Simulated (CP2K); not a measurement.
**C12H10 (acenaphthene): a chain of runs**

Aim: a geometry optimisation (PM6), then the harmonic vibrations of C12H10 (acenaphthene). 

The calculation is run with CP2K 2026.2.

4 further runs of the same task are left out: 1 that didn't finish, 3 set aside as unsound or not needed.

**What was measured.**

From CRC Handbook of Chemistry and Physics, for the gas at 298.15 K: heat of formation 37.3 kcal/mol.

How close the calculation comes is told below.

### 1 The system as given

C12H10 has 22 atoms, charge 0, and is taken as a singlet. As SMILES, `c1cc2c3c(cccc3c1)CC2`. The coordinates come from a GFN2-xTB relaxation. The run starts from this shape.

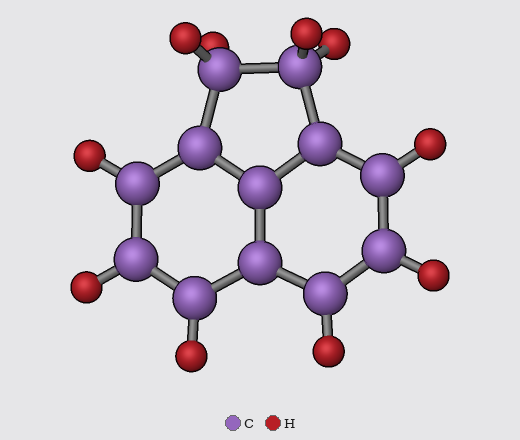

The structure, seen from a chosen angle (carbon purple, hydrogen red).

### 2 A geometry optimisation at PM6 (run 1)

Contents of molecule.xyz:

```xyz
22

C      1.099840    -2.484660     0.347400
C      1.841960    -1.478850    -0.305150
C      1.273000    -0.246980    -0.466820
C     -0.025620    -0.033140     0.022380
C     -0.477880     1.275130    -0.214220
C     -1.729740     1.624050     0.208350
C     -2.515300     0.655100     0.865230
C     -2.072820    -0.622000     1.098110
C     -0.785480    -1.015260     0.673450
C     -0.169040    -2.276110     0.824400
C      0.603510     2.037190    -0.929080
C      1.764990     1.024670    -1.101160
H      1.557350    -3.456220     0.471480
H      2.837920    -1.697650    -0.662000
H     -2.127510     2.616450     0.051840
H     -3.504430     0.939590     1.196370
H     -2.706080    -1.335160     1.606410
H     -0.704350    -3.074560     1.318430
H      0.915600     2.905050    -0.344560
H      0.247200     2.404340    -1.893510
H      2.676290     1.374680    -0.612280
H      2.000580     0.864340    -2.155080
```

Contents of qs.inp:

```
&global
   project_name qs
   run_type GEO_OPT
   print_level LOW
&end global
&motion
   &geo_opt
      optimizer BFGS
      max_iter 100
      max_force 1.0E-04
      rms_force 6.7E-05
   &end geo_opt
   &print
      &trajectory
         &each
            geo_opt 1
         &end each
      &end trajectory
      &forces ON
         &each
            geo_opt 1
         &end each
      &end forces
      &restart OFF
      &end restart
      &restart_history OFF
      &end restart_history
   &end print
&end motion
&force_eval
   method QUICKSTEP
   &dft
      &qs
         method PM6
         eps_default 1.0E-10
         &se
            &coulomb
               cutoff [angstrom] 50
               rc_range [angstrom] 0
            &end coulomb
            &exchange
               cutoff [angstrom] 50
               rc_range [angstrom] 0
            &end exchange
         &end se
      &end qs
      ! isolated system
      &poisson
         periodic NONE
         poisson_solver ANALYTIC
      &end poisson
      ! self-consistent field
      &scf
         scf_guess ATOMIC
         eps_scf 1.0E-07
         max_scf 100
         added_mos 2
         &diagonalization
            algorithm STANDARD
         &end diagonalization
         &mixing
            method DIRECT_P_MIXING
            alpha 0.4
         &end mixing
      &end scf
      &print
         &moments
            periodic F
            reference COM
            max_moment 1
         &end moments
         &mulliken OFF
         &end mulliken
         &hirshfeld OFF
         &end hirshfeld
      &end print
   &end dft
   &subsys
      &cell
         abc 16.3 16.4 13.8
         periodic NONE
      &end cell
      &topology
         coord_file_name molecule.xyz
         coord_file_format XYZ
         &center_coordinates
         &end center_coordinates
      &end topology
   &end subsys
&end force_eval
```

On the command line:

```bash
$ OMP_NUM_THREADS=1 cp2k.psmp -i qs.inp -o qs.out
```

The log of the run:

```text
CP2K| version string:                                       CP2K version 2026.2
[...]
 GLOBAL| Method name                                                        CP2K
[...]
 GLOBAL| Run type                                                        GEO_OPT
[...]
                             - Atoms:                                         22
[...]
                             - Spherical basis functions:                     58
[...]
 Number of electrons:                                                         58
[...]
     1 P_Mix/Diag. 0.40E+00    0.0     0.78380449       -41.0623141210 -4.11E+01
[...]
  *** SCF run converged in    30 steps ***
[...]
 ENERGY| Total FORCE_EVAL ( QS ) energy [hartree]            -58.970508656525027
[...]
 OPT| Step number                                                              0
[...]
 OPT| Total energy [hartree]                                      -58.9705086565
[...]
 OPT| Step number                                                              6
[...]
 OPT| Total energy [hartree]                                      -58.9747996316
[...]
 OPT| Step number                                                              7
[...]
 OPT| Total energy [hartree]                                      -58.9748003029
[...]
 ***                    GEOMETRY OPTIMIZATION COMPLETED                      ***
[...]
    16 DIIS/Diag.  0.78E-07    0.0     0.00000009       -58.9748003029 -3.98E-13
  *** SCF run converged in    16 steps ***
  Core-core repulsion energy [eV]:                           7719.11469345945079
  Core Hamiltonian energy [eV]:                             -2544.40509388969849
  Two-electron integral energy [eV]:                       -13558.99105695236540
  Electronic energy [eV]:                                   -9323.90062236588165
  Total energy [eV]:                                        -1604.78592890643017
  Atomic reference energy [eV]:                              1606.40799803678260
  Heat of formation [kcal/mol]:                                37.40580573079240
[...]
 SE_DIPOLE| Moment [Debye]         -0.63008600      -0.81459167       0.54043991
 SE_DIPOLE| Derivative [a.u.]       0.00000000       0.00000000       0.00000000
 ENERGY| Total FORCE_EVAL ( QS ) energy [hartree]            -58.974800302917117
[...]
```

Run time: 0.66 s. Hardware: 1 thread of Arm Neoverse V2, shared host.

Steps, from the record of the run:

```
step  energy from the first frame kept (eV)  largest force (eV/Å)
   1                                 0.0000                0.5625
   2                                -0.0090                0.2421
   3                                -0.0109                0.0654
   4                                -0.0110                0.0487
   5                                -0.0112                0.0184
   6                                -0.0112                0.0148
   7                                -0.0112                0.0054
   8                                -0.0112                0.0054
```

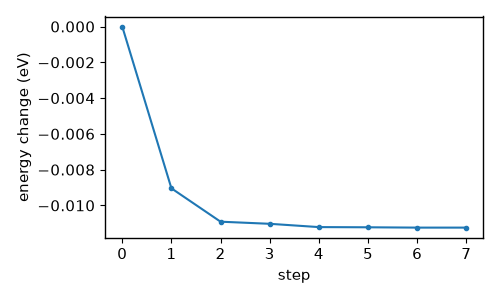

Energy along the run.

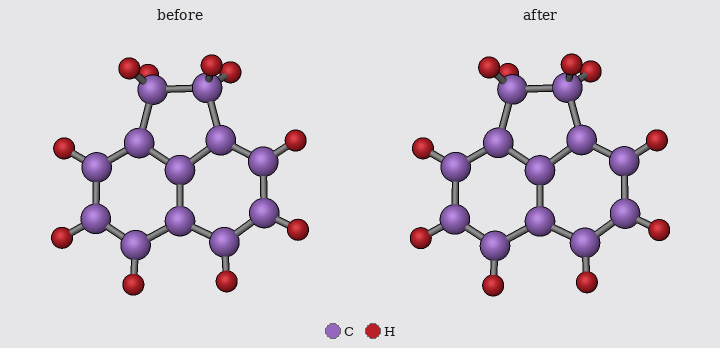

Before and after, at one scale.

After the run. Some bond lengths: C1–C2 1.434 Å, C2–C3 1.369 Å, C3–C4 1.432 Å, C4–C5 1.432 Å, C5–C6 1.369 Å, C6–C7 1.434 Å, C7–C8 1.377 Å, C4–C9 1.400 Å, C8–C9 1.433 Å, C1–C10 1.377 Å, C9–C10 1.433 Å, C5–C11 1.509 Å, C3–C12 1.509 Å, C11–C12 1.565 Å, C1–H13 1.090 Å, C2–H14 1.085 Å. Some angles: C1–C2–C3 118.3°, C2–C1–C10 122.8°, C2–C3–C4 118.9°, C2–C3–C12 133.0°, C4–C3–C12 108.1°, C3–C4–C5 112.4°, C3–C4–C9 123.8°, C5–C4–C9 123.8°, C4–C5–C6 118.9°, C4–C5–C11 108.1°.

### 3 The harmonic vibrations at PM6 (run 2)

Contents of molecule.xyz:

```xyz
22

C      9.592263     5.965061     7.526167
C     10.349917     6.985000     6.862257
C      9.777355     8.217788     6.701741
C      8.452876     8.436285     7.200613
C      7.991318     9.770356     6.959608
C      6.738115    10.123355     7.381791
C      5.942564     9.135316     8.049605
C      6.387202     7.852556     8.282301
C      7.694581     7.455950     7.850837
C      8.318049     6.175268     8.005243
C      9.085212    10.522541     6.242831
C     10.257488     9.500459     6.068999
H     10.062917     4.988796     7.646152
H     11.349235     6.757104     6.507066
H      6.331162    11.117162     7.228586
H      4.946587     9.432564     8.379269
H      5.759461     7.126604     8.792339
H      7.769517     5.380506     8.503911
H      9.411006    11.402875     6.823762
H      8.738275    10.897278     5.264326
H     11.177726     9.866841     6.556028
H     10.498808     9.353253     5.001898
```

Contents of qs.inp:

```
&GLOBAL
   PROJECT_NAME qs
   RUN_TYPE VIBRATIONAL_ANALYSIS
   PRINT_LEVEL LOW
&END GLOBAL

&FORCE_EVAL
   METHOD QUICKSTEP
   &DFT
      CHARGE 0
      MULTIPLICITY 1
      &QS
         METHOD PM6
         EPS_DEFAULT 1.0E-10
         &SE
            &COULOMB
               CUTOFF [angstrom] 50
               RC_RANGE [angstrom] 0
            &END COULOMB
            &EXCHANGE
               CUTOFF [angstrom] 50
               RC_RANGE [angstrom] 0
            &END EXCHANGE
         &END SE
      &END QS
      &POISSON
         PERIODIC NONE
         POISSON_SOLVER ANALYTIC
      &END POISSON
      &SCF
         SCF_GUESS ATOMIC
         EPS_SCF 1.0E-08
         MAX_SCF 100
         ADDED_MOS 2
         &DIAGONALIZATION
            ALGORITHM STANDARD
         &END DIAGONALIZATION
         &MIXING
            METHOD DIRECT_P_MIXING
            ALPHA 0.4
         &END MIXING
      &END SCF
      &PRINT
         &MOMENTS
            PERIODIC F
            REFERENCE COM
            MAX_MOMENT 1
         &END MOMENTS
         &MULLIKEN OFF
         &END MULLIKEN
         &HIRSHFELD OFF
         &END HIRSHFELD
      &END PRINT
   &END DFT
   &SUBSYS
      &CELL
         ABC [angstrom] 16.4 16.4 13.8
         PERIODIC NONE
      &END CELL
      &TOPOLOGY
         COORD_FILE_NAME molecule.xyz
         COORD_FILE_FORMAT XYZ
         &CENTER_COORDINATES
         &END CENTER_COORDINATES
      &END TOPOLOGY
   &END SUBSYS
&END FORCE_EVAL

&VIBRATIONAL_ANALYSIS
   DX 0.01
   INTENSITIES T
   NPROC_REP 1
   &PRINT
      &PROGRAM_RUN_INFO ON
      &END PROGRAM_RUN_INFO
   &END PRINT
&END VIBRATIONAL_ANALYSIS
```

On the command line:

```bash
$ OMP_NUM_THREADS=1 cp2k.psmp qs.inp > qs.out
```

The log of the run:

```text
CP2K| version string:                                       CP2K version 2026.2
[...]
 GLOBAL| Method name                                                        CP2K
[...]
 GLOBAL| Run type                                           VIBRATIONAL_ANALYSIS
[...]
                             - Atoms:                                         22
[...]
                             - Spherical basis functions:                     58
[...]
  Dipole moment [Debye]
    X=   -0.63350306 Y=   -0.81270281 Z=    0.53974136     Total=     1.16324233
 VIB| REPLICA Nr.    1- Energy and Forces for particle:   13  coordinate: Y + DY
[...]
 VIB|Frequency (cm^-1)  1.2760393861E+02    1.5214564135E+02    2.1233561534E+02
 VIB|IR int (KM/Mole)   5.3846622347E-05    5.6300437196E-01    1.1000154234E+01
[...]
 VIB|Frequency (cm^-1)  2.7477609318E+03    2.7483896987E+03    2.7607244920E+03
 VIB|IR int (KM/Mole)   8.4076451076E+00    1.1073377483E+02    3.1426371928E+00
[...]
 VIB|Frequency (cm^-1)  2.7639856350E+03    2.7687806956E+03    2.7714689807E+03
 VIB|IR int (KM/Mole)   2.4821701118E+02    3.3052909019E+02    5.2939705960E+00
[...]
```

Run time: 15 s. Hardware: 1 thread of Arm Neoverse V2, shared host.

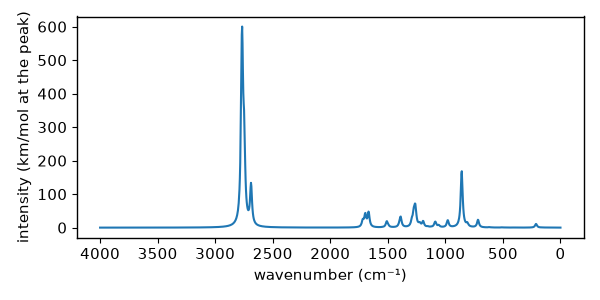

Harmonic infrared spectrum, unscaled, lines broadened by 10 cm⁻¹.

### 4 Summary of results

```
                               quantity          value
    run 1, PM6: total energy at the end   -58.97480 Eh
              run 1, PM6: dipole moment         1.16 D
          run 1, PM6: heat of formation  37.4 kcal/mol
 run 2, PM6: lowest harmonic wavenumber       128 cm⁻¹
run 2, PM6: highest harmonic wavenumber      2771 cm⁻¹
          run 2, PM6: zero-point energy   451.1 kJ/mol
```

In words: The optimisation (run 1, PM6) took 7 steps. The measured heat of formation at 298 K is 37.3 kcal/mol (CRC Handbook of Chemistry and Physics); the method is off by +0.1 kcal/mol. All 60 modes (run 2, PM6) are real, so the shape is a minimum at this level.
